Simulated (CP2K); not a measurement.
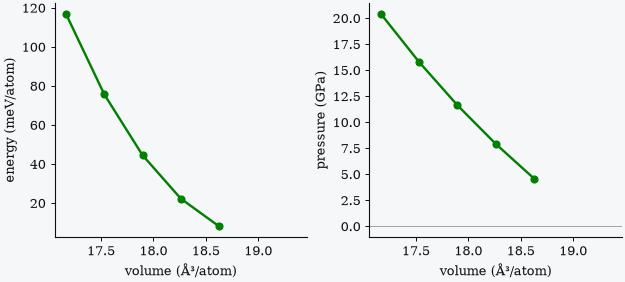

The plot gives the computed energy and pressure against volume for PtS₂, space group P-3m1 (No. 164).

Cell as given: a = 3.543 Å, b = 3.543 Å, c = 5.039 Å, α = 90.00°, β = 90.00°, γ = 120.00°; 3 atoms.

Calculation (CP2K 2026.2): DFT in Gaussian orbitals with a plane-wave density, no spin polarisation; energies at scaled volumes of the given cell, shape and fractions fixed, counted from the fit's minimum, third-order Birch-Murnaghan fit. Level: PBEsol.

k mesh 9×9×5; occupations Fermi–Dirac; smearing width 0.05 eV; potentials GTH PBE with UZH TZVP basis; density cutoff 6123 eV; program settings ngrids 5, basis sets Pt TZVP-MOLOPT-PBE-GTH-q18, basis sets S TZVP-MOLOPT-PBE-GTH-q6, cutoff ry 450 Ry, rel cutoff ry 60 Ry.

The points at volume 18.99 Å³/atom and 19.36 Å³/atom are left out of the plot. What values does the calculation give there?

| volume (Å³/atom) | energy (meV/atom) | pressure (GPa) |
| --- | --- | --- |
| 18.99 | 1 | 1.62 |
| 19.36 | 0 | −1.05 |

Limits of the calculation: spin-orbit coupling left out, heavy elements; shape and atomic fractions are frozen while scaling, which makes layered, chain and framework solids too stiff.

Cost: the PBEsol equation of state behind this (3 atoms in its input) took 3.2 min of wall time on one thread of Arm Neoverse V2. The host was shared, so the time is rough.
